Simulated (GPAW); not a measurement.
# Bands of BeTe along high-symmetry lines

BeTe (space group P6₃mc, No. 186), with a = 3.997 Å and c = 6.587 Å. The plot shows bands calculated in GPAW with the LDA functional (a plane-wave cutoff of 600 eV). Dots are the computed points. Zero is the top of the valence band.

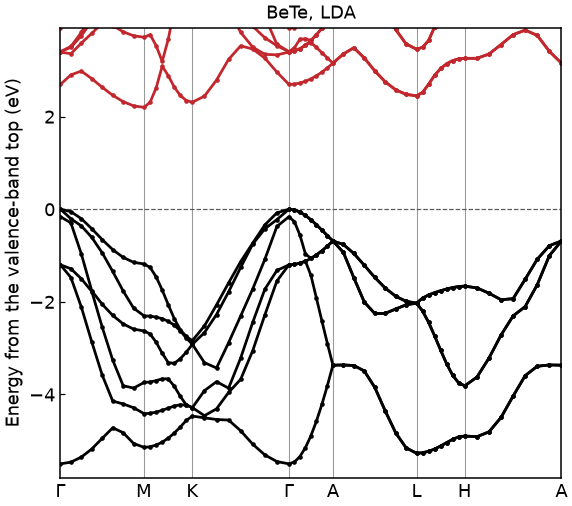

**Where on the path is the highest filled state?** At Γ.

**Where is the bottom of the conduction band?** At M.

**Is the gap on this path direct, and how large is it?** Indirect, 2.20 eV; the smallest vertical gap is 2.69 eV.

LDA as a rule gives too small a gap, so the measured one is probably larger. The run leaves out spin–orbit coupling, which for Te splits and shifts bands noticeably. BeTe normally takes another structure (F4̄3m).

Wall times in the study that this comes from, which may hold more runs than are used here (GPAW, LDA, BeTe, 4 atoms, cutoff 600 eV), all on 4 MPI ranks of Arm Neoverse V2, shared host:

| run | k-mesh | wall time |
| --- | --- | --- |
| SCF | 6×6×4 | 6.3 s |
| bands | – | 13 s |

Each time is that of one step. Some steps read the files of earlier runs, which need not all be listed here.
